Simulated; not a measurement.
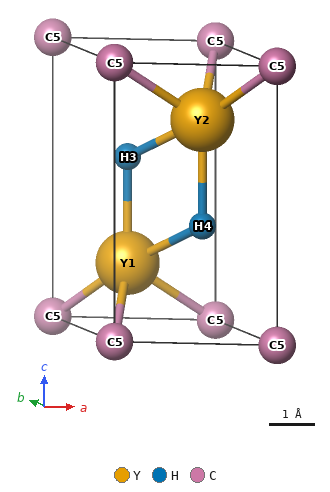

The structure (ball-and-stick view of the cell of the calculation, seen slightly off an axis; atoms are numbered from 1 in the order of the input). An atom can appear more than once, as a periodic image.

# What a change does: single-point calculation on Y₂H₂C

System: Y₂H₂C (5 atoms in the cell).
Method of run A: DFT PBEsol, scalar-relativistic, plane waves, PAW, no spin polarisation.

The structure derives from an entry of the Crystallography Open Database. Text and figures count atoms from 1; the logs count them from 0 in places.

Input, run A:
```yaml
crystal:
  lattice:
    - [3.6555989322, 0.0, 0.0]
    - [-1.8277994661, 3.1658415413, 0.0]
    - [0.0, 0.0, 6.297165]
  atoms:
    - { symbol: "Y", position: [0.3333333333, 0.6666666667, 0.2265] }
    - { symbol: "Y", position: [0.6666666667, 0.3333333333, 0.7735] }
    - { symbol: H, position: [0.3333333333, 0.6666666667, 0.607] }
    - { symbol: H, position: [0.6666666667, 0.3333333333, 0.393] }
    - { symbol: C, position: [0.0, 0.0, 0.0] }
basis:
  ecutwfc: 420
kpoints:
  mp_grid: { grid: [18, 18, 8] }
hamiltonian:
  xc: pbesol
scf:
  occupations: { method: gaussian, width: 0.15 }
output:
  forces: true
  stress: true
  eigenvalues: true
```

Launched with:
```bash
dft run input.yaml --threads 1 --pin off --max-ram 2560MiB --backend cpu --events-out ev --progress --plain --runs-dir out
```

Hardware: 1 thread of Arm Neoverse V2, 24 GiB of memory available, shared host.

Output, shortened to warnings, some set-up lines, iterations and results (run A):
```
Basis set: ecut = 420 eV, 1377 PW (Γ), exchange–correlation on 50×50×90 points (8 copies of the dense FFT grid, shifted against one another)
Symmetry: 12 space group operations
k-points: 266 of 2592
Initial density: superposition of atomic densities (neutral atoms: chi_scale 0, normalization atom), corrected by the library's trained network
[...]
SCF iter   1: F=—  HF=-7870.872969 eV  |F-HF|=—  |Δ(HF+E_count)|=         —  Δρ=7.16e-3  dr2=4.01e-2  ethr=1.77e-3  ⟨swp⟩=4.6  Hψ=21862  notcnv=0
SCF iter   2: F=—  HF=-7870.862314 eV  |F-HF|=—  |Δ(HF+E_count)|=   1.07e-2  Δρ=2.64e-3  dr2=4.64e-3  ethr=1.43e-4  ⟨swp⟩=1.7  Hψ=7688  notcnv=0
SCF iter   3: F=—  HF=-7870.861467 eV  |F-HF|=—  |Δ(HF+E_count)|=   8.48e-4  Δρ=1.09e-3  dr2=1.13e-3  ethr=1.66e-5  ⟨swp⟩=2.0  Hψ=5448  notcnv=0
SCF iter   4: F=—  HF=-7870.861212 eV  |F-HF|=—  |Δ(HF+E_count)|=   2.54e-4  Δρ=2.01e-4  dr2=9.90e-5  ethr=4.03e-6  ⟨swp⟩=2.0  Hψ=5689  notcnv=0
SCF iter   5: F=—  HF=-7870.861201 eV  |F-HF|=—  |Δ(HF+E_count)|=   1.18e-5  Δρ=5.28e-5  dr2=3.96e-6  ethr=3.54e-7  ⟨swp⟩=2.1  Hψ=6028  notcnv=0
SCF iter   6: F=—  HF=-7870.861200 eV  |F-HF|=—  |Δ(HF+E_count)|=   3.76e-7  Δρ=2.22e-5  dr2=7.19e-7  ethr=1.42e-8  ⟨swp⟩=2.0  Hψ=6491  notcnv=0
SCF iter   7: F=-7870.861200 eV  HF=-7870.861200 eV  |F-HF|=6.36e-10  |Δ(HF+E_count)|=   5.61e-8  Δρ=3.56e-6  dr2=1.38e-8  ethr=3.57e-10  ⟨swp⟩=5.7  Hψ=21150  notcnv=0
SCF 1 converged in 7 iterations: F = -7870.861200 eV  dr2 = 1.38e-8
SCF converged after 7 iterations
Free energy (F): -7870.861200 eV
Harris-Foulkes:  -7870.861200 eV  (|F-HF|=6.36e-10)
Internal energy: -7870.855134 eV  (E = F + TS)
E sigma→0 (E₀):  -7870.858167 eV
Entropy (-TS):   -0.006067 eV (-1.213 meV/atom)
Fermi energy:    8.674047 eV
--- Per-component energies (eV) ---
  E_band       = -216.832061
  E_kinetic    = 720.403737
  E_local      = -1332.674187  (includes V_loc(G=0)·N_el)
  E_nonlocal   = 131.060035
  E_hartree    = 429.584078
  E_xc         = -409.073303
  E_vxc        = -479.079327  (∫ρ·V_xc dr)
  E_paw        = -5641.984811  (= ΣΔE_a)
  E_vpaw       = -115.706698  (= ΣTr[D̂ρ^β])
  E_aug_tail   = -0.002332  (compensation charges beyond the density's cutoff)
  E_ewald      = -1768.486996
  E_core_change = 0.318646  (= ΣΔE_core)
  E_smearing   = -0.006067  (= −TS)
  E_closure    = -0.000000  (closes the sum)
  Σ components = -7870.861200   (vs F -7870.861200, Δ=0.00e0)
--- Forces (eV/Å), atoms counted from 1 ---
  atom   1  Y     -0.00000000     0.00000000    -0.81329454
  atom   2  Y      0.00000000    -0.00000000     0.81329454
  atom   3  H      0.00000000     0.00000000     0.05929681
  atom   4  H     -0.00000000    -0.00000000    -0.05929681
  atom   5  C      0.00000000     0.00000000     0.00000000
  max |Σ_I F_I| component: 1.88e-17 eV/Å
--- Stress (GPa, compression-positive) ---
       -4.656400       0.000000      -0.000000
        0.000000      -4.656400      -0.000000
       -0.000000       0.000000     -11.924943
  P = ⅓ Tr σ = -7.0792 GPa (-70.792 kbar)
```

The input of run B differs as follows (lines with − go, lines with + come):
```diff
-    - [0.0, 0.0, 6.297165]
+    - [0.0, 0.0, 5.697435]
```

Predict how the results change.

With the same functional and potentials, run B lies 20.8 meV per atom lower. The pressure goes from −7.08 to 3.20 GPa. The largest force goes from 0.813 to 0.286 eV/Å. The volume per atom goes from 14.58 to 13.19 Å³. The SCF takes 6 iterations against 7. The plane waves at Γ go from 1377 to 1255.

Output, shortened to warnings, some set-up lines, iterations and results (run B):
```
Basis set: ecut = 420 eV, 1255 PW (Γ), exchange–correlation on 50×50×80 points (8 copies of the dense FFT grid, shifted against one another)
Symmetry: 12 space group operations
k-points: 266 of 2592
Initial density: superposition of atomic densities (neutral atoms: chi_scale 0, normalization atom), corrected by the library's trained network
[...]
SCF iter   1: F=—  HF=-7870.978332 eV  |F-HF|=—  |Δ(HF+E_count)|=         —  Δρ=8.11e-3  dr2=4.99e-2  ethr=1.77e-3  ⟨swp⟩=4.7  Hψ=21959  notcnv=0
SCF iter   2: F=—  HF=-7870.966263 eV  |F-HF|=—  |Δ(HF+E_count)|=   1.21e-2  Δρ=2.75e-3  dr2=3.63e-3  ethr=1.78e-4  ⟨swp⟩=1.6  Hψ=7471  notcnv=0
SCF iter   3: F=—  HF=-7870.965583 eV  |F-HF|=—  |Δ(HF+E_count)|=   6.81e-4  Δρ=1.12e-3  dr2=7.10e-4  ethr=1.30e-5  ⟨swp⟩=2.0  Hψ=5475  notcnv=0
SCF iter   4: F=—  HF=-7870.965435 eV  |F-HF|=—  |Δ(HF+E_count)|=   1.48e-4  Δρ=1.61e-4  dr2=1.64e-5  ethr=2.54e-6  ⟨swp⟩=2.0  Hψ=5677  notcnv=0
SCF iter   5: F=—  HF=-7870.965432 eV  |F-HF|=—  |Δ(HF+E_count)|=   3.08e-6  Δρ=3.70e-5  dr2=1.09e-6  ethr=5.87e-8  ⟨swp⟩=2.6  Hψ=6678  notcnv=0
SCF iter   6: F=-7870.965432 eV  HF=-7870.965432 eV  |F-HF|=2.19e-8  |Δ(HF+E_count)|=   8.64e-8  Δρ=9.80e-6  dr2=8.63e-8  ethr=3.57e-10  ⟨swp⟩=7.1  Hψ=22021  notcnv=0
SCF 1 converged in 6 iterations: F = -7870.965432 eV  dr2 = 8.63e-8
SCF converged after 6 iterations
Free energy (F): -7870.965432 eV
Harris-Foulkes:  -7870.965432 eV  (|F-HF|=2.19e-8)
Internal energy: -7870.959205 eV  (E = F + TS)
E sigma→0 (E₀):  -7870.962318 eV
Entropy (-TS):   -0.006227 eV (-1.245 meV/atom)
Fermi energy:    9.772543 eV
--- Per-component energies (eV) ---
  E_band       = -180.998123
  E_kinetic    = 729.450855
  E_local      = -1240.168243  (includes V_loc(G=0)·N_el)
  E_nonlocal   = 131.880585
  E_hartree    = 398.796799
  E_xc         = -412.274135
  E_vxc        = -483.320167  (∫ρ·V_xc dr)
  E_paw        = -5642.560622  (= ΣΔE_a)
  E_vpaw       = -116.433840  (= ΣTr[D̂ρ^β])
  E_aug_tail   = -0.002365  (compensation charges beyond the density's cutoff)
  E_ewald      = -1836.400725
  E_core_change = 0.318646  (= ΣΔE_core)
  E_smearing   = -0.006227  (= −TS)
  E_closure    = -0.000000  (closes the sum)
  Σ components = -7870.965432   (vs F -7870.965432, Δ=0.00e0)
--- Forces (eV/Å), atoms counted from 1 ---
  atom   1  Y      0.00000000     0.00000000     0.28619352
  atom   2  Y      0.00000000    -0.00000000    -0.28619352
  atom   3  H     -0.00000000     0.00000000     0.27193485
  atom   4  H     -0.00000000    -0.00000000    -0.27193485
  atom   5  C     -0.00000000    -0.00000000     0.00000000
  max |Σ_I F_I| component: 1.79e-17 eV/Å
--- Stress (GPa, compression-positive) ---
        0.445348       0.000000       0.000000
        0.000000       0.445348       0.000000
        0.000000       0.000000       8.705654
  P = ⅓ Tr σ = 3.1988 GPa (31.988 kbar)
```

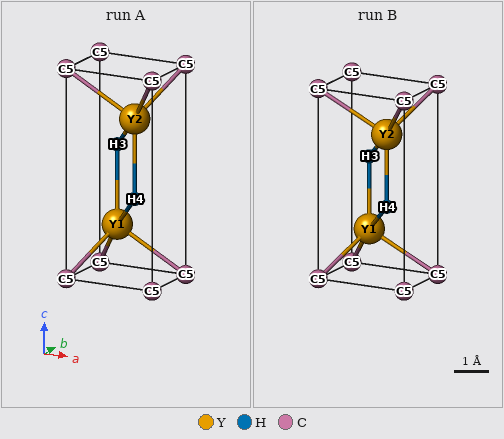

The two input geometries at one scale (ball-and-stick view of the cell of the calculation, seen slightly off an axis). The atoms keep their places relative to the cell (all moves are under 0.005 Å). The drawn cell changes as follows: a = b stay at 3.656 Å, c 6.297 → 5.697 Å (−9.5 %); the volume changes by −9.5 %. Among the contacts that change: Y1–H3 2.396 → 2.168 Å, Y1–C5 2.547 → 2.474 Å, Y1–H4 2.357 → 2.314 Å.

The two runs side by side:

```tsv
quantity	run A	run B
outcome	converged	converged
free energy per atom (eV)	−1574.1722	−1574.1931
energy per atom, smearing taken to zero (eV)	−1574.1716	−1574.1925
gap on the mesh (eV)	0.00	0.00
pressure (GPa)	−7.08	3.20
volume per atom (Å³)	14.58	13.19
largest force (eV/Å)	0.813	0.286
SCF iterations	7	6
irreducible k-points	266	266
plane waves at Γ	1377	1255
wall time (shared host)	15 s	12 s
```
